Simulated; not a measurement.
**Run report: Li, single-point calculation**

System: Li (2 atoms in the cell).
Method: DFT LDA, scalar-relativistic, plane waves, PAW, no spin polarisation.

The structure derives from an entry of the Crystallography Open Database. Figures and captions count atoms from 1; the log counts them from 0 in places.

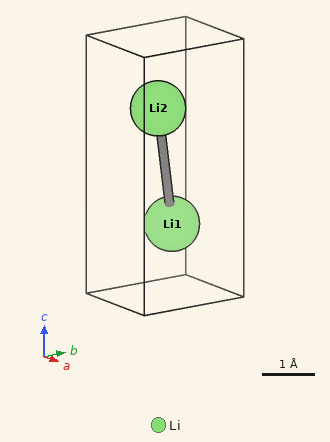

Figure 1. The structure (ball-and-stick view of the cell of the calculation, seen slightly off an axis; atoms are numbered from 1 in the order of the input). Near neighbours in the crystal (not all of them lie inside the picture): Li has 12 Li at 3.11 to 3.12 Å.

## Input
```yaml
crystal:
  lattice:
    - [3.111, 0.0, 0.0]
    - [-1.5555, 2.6942050312, 0.0]
    - [0.0, 0.0, 5.093]
  atoms:
    - { symbol: Li, position: [0.3333333333, 0.6666666667, 0.25] }
    - { symbol: Li, position: [0.6666666667, 0.3333333333, 0.75] }
basis:
  ecutwfc: 420
kpoints:
  mp_grid: { grid: [6, 6, 4] }
hamiltonian:
  xc: lda
scf:
  occupations: { method: gaussian, width: 0.1 }
output:
  forces: true
  stress: true
  eigenvalues: true
```

Launched with:
```bash
dft run input.yaml --threads 1 --pin off --max-ram 2560MiB --backend cpu --events-out ev --progress --plain --runs-dir out
```

## Log
```
Engine: dft, x86_64-unknown-linux-gnu
Pseudopotentials: kind: paw
Pseudopotential: Li, paw, valence charge 3, recommended cutoff 420 eV (normal), Li.paw
Functional definition: SPW92
  exchange = slater_x
  correlation = pw_c
Crystal: 2 atoms, lattice volume = 42.688 Å³
Basis set: ecut = 420 eV, 833 PW (Γ)
Bands: 7, of which v1, the nominal top of the filled ones, is band 3 counted from 1 (2 counted from 0)
Symmetry: 24 space group operations
Space group: P63/mmc (ITA 194), of the structure as read, at distance tolerance 3.5e-5 Å
k-points: 21 of 144
Non-local potential: Li, projectors of the file, l = 0: 3, l = 1: 2, l = 2: 1
PAW form: soft (Blöchl's): semilocal exchange-correlation on the pseudo side does not see the compensation charge
PAW one-centre angular grid: Li, 110 points (default); XC on 64 Gauss nodes
Initial density: superposition of atomic densities (neutral atoms: chi_scale 0, normalization atom), corrected by the library's trained network
Initial wavefunctions: pseudopotential atomic-orbital guess
Functional: x = slater, c = lda
SCF iter   1: F=—  HF=-403.268918 eV  |F-HF|=—  |Δ(HF+E_count)|=         —  Δρ=4.31e-3  dr2=2.29e-3  ethr=1.77e-3  ⟨swp⟩=3.7  Hψ=989  notcnv=0
preconditioner: auto → none  [insulator: Δε(μ)=0.135 eV  Ē_g=6.151 eV  σ=0.100 eV  W_gap=0.62  n_scr=2 (ndim 8)  ℏωp=8.0 eV  f_vac=0.000  D(μ)=0.96/eV (n_scr^D=2)  ε∞_Penn≈2.7]
SCF iter   2: F=—  HF=-403.261500 eV  |F-HF|=—  |Δ(HF+E_count)|=   7.42e-3  Δρ=1.68e-3  dr2=3.57e-4  ethr=3.82e-5  ⟨swp⟩=2.3  Hψ=389  notcnv=0  defer=1
SCF iter   3: F=—  HF=-403.260257 eV  |F-HF|=—  |Δ(HF+E_count)|=   1.24e-3  Δρ=7.09e-5  dr2=2.81e-6  ethr=5.95e-6  ⟨swp⟩=2.0  Hψ=205  notcnv=0  defer=1
SCF iter   4: F=—  HF=-403.260258 eV  |F-HF|=—  |Δ(HF+E_count)|=   1.02e-6  Δρ=3.53e-6  dr2=6.59e-9  ethr=4.69e-8  ⟨swp⟩=1.0  Hψ=142  notcnv=0  defer=1
iter 5 did not close the SCF: its close was put off for the readings that it lacked (scf_convergence_deferred on its scf_iter line)
SCF iter   5: F=-403.260258 eV  HF=-403.260258 eV  |F-HF|=3.01e-12  |Δ(HF+E_count)|=   3.08e-9  Δρ=1.40e-7  dr2=1.12e-11  ethr=1.10e-10  ⟨swp⟩=1.4  Hψ=155  notcnv=0  defer=1
SCF iter   6: F=-403.260258 eV  HF=-403.260258 eV  |F-HF|=5.68e-14  |Δ(HF+E_count)|=  2.19e-11  Δρ=6.94e-9  dr2=2.59e-14  ethr=1.00e-12  ⟨swp⟩=1.7  Hψ=430  notcnv=0
SCF 1 converged in 6 iterations: F = -403.260258 eV  dr2 = 2.59e-14
  greatest PAW one-centre occupation: 1.000 electrons in one spin orbital (limit 2), on the Li atom at site 1 (counted from 0), in its partial waves of l = 0
```

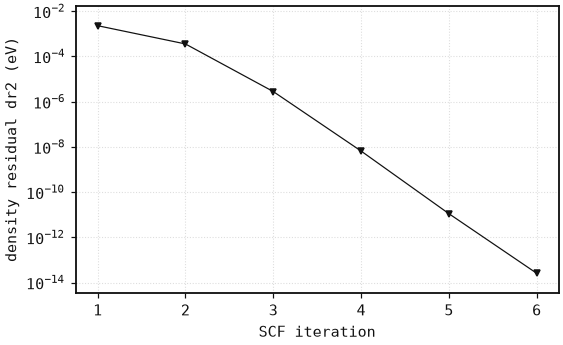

Figure 2. Convergence of the self-consistent field: density residual dr2 against the SCF iteration. The residual falls at every step.

```
SCF converged after 6 iterations
Free energy (F): -403.260258 eV
Harris-Foulkes:  -403.260258 eV  (|F-HF|=5.68e-14)
Internal energy: -403.255507 eV  (E = F + TS)
E sigma→0 (E₀):  -403.257883 eV
Entropy (-TS):   -0.004751 eV (-2.375 meV/atom)
Fermi energy:    0.641933 eV
--- Per-component energies (eV) ---
  E_band       = -180.904353
  E_kinetic    = 41.958434
  E_local      = -266.694929  (includes V_loc(G=0)·N_el)
  E_nonlocal   = -66.223599
  E_hartree    = 79.032981
  E_xc         = -19.479368
  E_vxc        = -25.382494  (∫ρ·V_xc dr)
  E_paw        = -36.913818  (= ΣΔE_a)
  E_vpaw       = -22.627758  (= ΣTr[D̂ρ^β])
  E_aug_tail   = 0.000030  (compensation charges beyond the density's cutoff)
  E_ewald      = -134.935238
  E_smearing   = -0.004751  (= −TS)
  E_closure    = -0.000000  (closes the sum)
  Σ components = -403.260258   (vs F -403.260258, Δ=0.00e0)
--- Forces (eV/Å), atoms counted from 1 ---
  atom   1  Li     0.00000000    -0.00000000     0.00000000
  atom   2  Li     0.00000000     0.00000000     0.00000000
  max |Σ_I F_I| component: 0.00e0 eV/Å
--- Stress (GPa, compression-positive) ---
       -0.940765      -0.000000       0.000000
       -0.000000      -0.940765       0.000000
        0.000000       0.000000      -2.373450
  P = ⅓ Tr σ = -1.4183 GPa (-14.183 kbar)
--- Band table (eV; the first three rows and the last of 21) ---
  k-point 0: bands = ["-44.9483", "-44.9321", "-2.6932", "0.7340", "3.5066", "12.5903", "12.5903"]
  k-point 1: bands = ["-44.9460", "-44.9345", "-2.4241", "-0.3338", "5.2108", "11.9804", "12.8373"]
  k-point 2: bands = ["-44.9402", "-44.9402", "-1.6196", "-1.6196", "8.3567", "8.3567", "13.4398"]
  k-point 20: bands = ["-44.9279", "-44.9279", "2.8271", "2.8271", "3.4249", "3.4249", "6.7068"]
```

## Summary

| quantity | value |
| --- | --- |
| outcome | converged |
| space group (tolerance 0.01 Å) | P6₃/mmc (194) |
| electrons treated | 6 |
| free energy | −403.2603 eV |
| Fermi energy | 0.642 eV |
| gap on the k-point mesh | none (metallic) |
| pressure | −1.42 GPa |
| largest force (length of the vector) | under 0.001 eV/Å |
| hardware | 1 thread of AMD EPYC (Zen 3), 189 GiB of memory available, shared host |
| wall time | 1.1 s |
| peak memory | 0.28 GiB |
